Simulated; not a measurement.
# Na: Eliashberg function

Na in the cubic space group Im3̄m, a = 4.204 Å. Computed with PBE: phonons by linear response on 4 × 4 × 4 wavevectors, at the computed lattice constants.

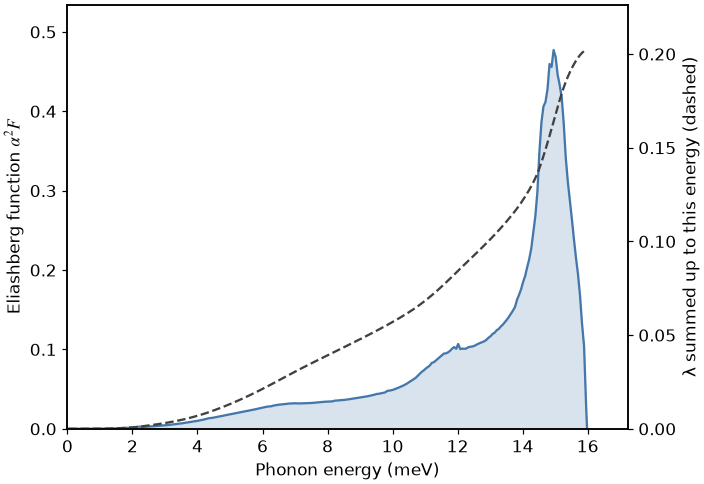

α²F counts the phonons at each energy, weighted by how strongly they scatter electrons at the Fermi level; λ is twice the integral of α²F(ω)/ω. The dashed line ends at λ = 0.20. Half of it comes from phonons under 13.0 meV. The logarithmic mean of the phonon energies, weighted by the coupling, is 10.9 meV.

Run time: 3.2 min on 4 threads of Arm Neoverse V1, shared host (DFPT phonons and electron-phonon coupling, PBE, Na, 1 atom, k-mesh 12×12×12, cutoff 1034 eV, q-mesh 4×4×4).
